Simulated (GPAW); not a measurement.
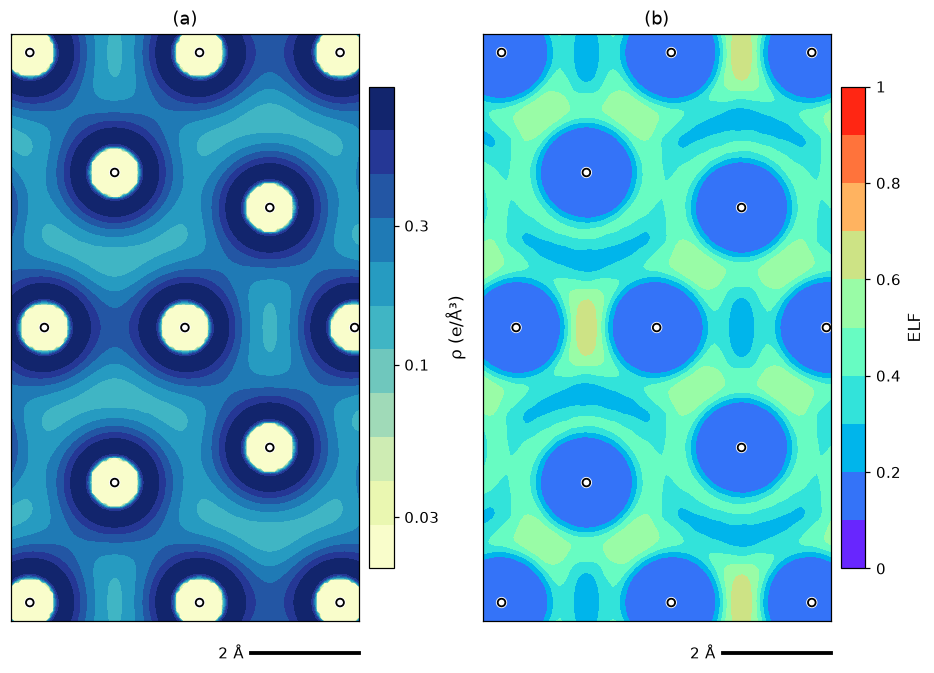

Figure 1: Ge. (a) valence pseudo-density; (b) ELF on the (100) plane of the conventional cell. Circles mark the nuclei in the plane (Ge).

Space group Fmmm; a structure from a database of computed crystals, not necessarily the ambient phase.

Theory: GPAW 26.7.0, Kohn-Sham DFT of a periodic cell, PBE, GPAW PAW data sets (gpaw-data 1.2.1).

```xyz
16
Lattice="5.2610 0.0000 0.0000 0.0000 5.7715 0.0000 0.0000 0.0000 10.2313" Properties=species:S:1:pos:R:3 pbc="T T T"
Ge    2.6305    1.3072    0.0000
Ge    0.0000    4.1929    0.0000
Ge    0.0000    1.3072    5.1157
Ge    2.6305    4.1929    5.1157
Ge    0.0000    1.5786    0.0000
Ge    2.6305    4.4643    0.0000
Ge    2.6305    1.5786    5.1157
Ge    0.0000    4.4643    5.1157
Ge    0.0000    0.0000    2.2318
Ge    2.6305    2.8857    2.2318
Ge    2.6305    0.0000    7.3474
Ge    0.0000    2.8857    7.3474
Ge    2.6305    0.0000    2.8839
Ge    0.0000    2.8857    2.8839
Ge    0.0000    0.0000    7.9996
Ge    2.6305    2.8857    7.9996
```

Question: What do the fields say about this system?

Answer: Atoms in the plane: Ge.
Ge–Ge (2.61 Å): ρ at the midpoint is about 0.37 e/Å³; the ELF peaks at about 0.65 between the atoms.
Ge–Ge (2.73 Å): ρ is about 0.3 e/Å³ halfway; the ELF reaches about 0.60 near the midpoint.
Between the atoms the lowest density in this plane is 0.13 e/Å³.

The PBE single point behind this (4 atoms in its input) took 57 s of wall time on one thread of Intel Xeon Platinum 8581C (Emerald Rapids). The host was shared, so the time is rough.
